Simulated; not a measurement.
# C on the S site in ZnS: how the atoms around it move

C on the S site in ZnS, a crystal with space group F4̄3m: charge state −2, in a supercell of 54 atoms. The atoms were relaxed with r²SCAN.

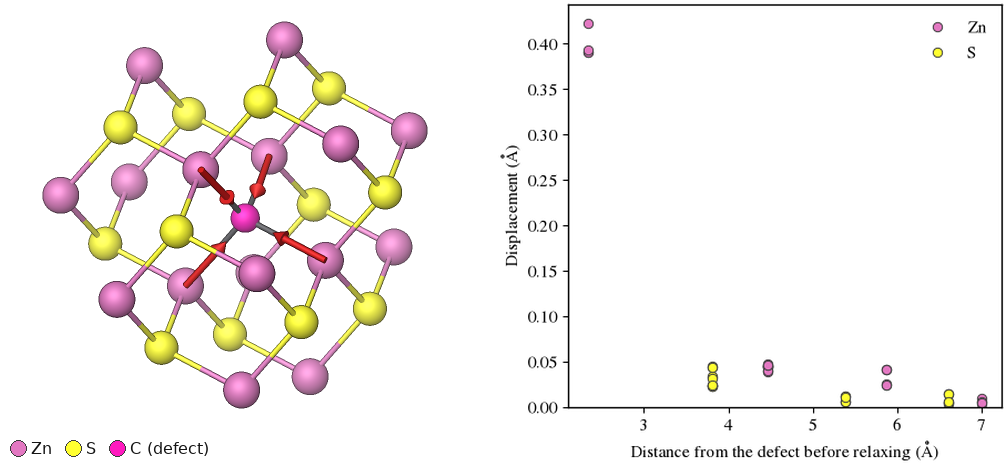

Left: the surroundings of the defect before relaxing, with arrows 4 times as long as the displacements. Right: how far each other atom moves.

The nearest neighbours of the C atom are four Zn. Their distance from it shrinks from 2.33 to 1.93 Å on average. The largest displacement of another atom is 0.42 Å; beyond 5.7 Å, half the shortest distance between a defect and its periodic image, no atom moves by more than 0.05 Å.

Run time: 3.3 min on 4 threads of Arm Neoverse V1, shared host (relaxation of atoms, r2SCAN, Zn27CS26, 54 atoms, charge -2, k-mesh 1×1×1, cutoff 500 eV).
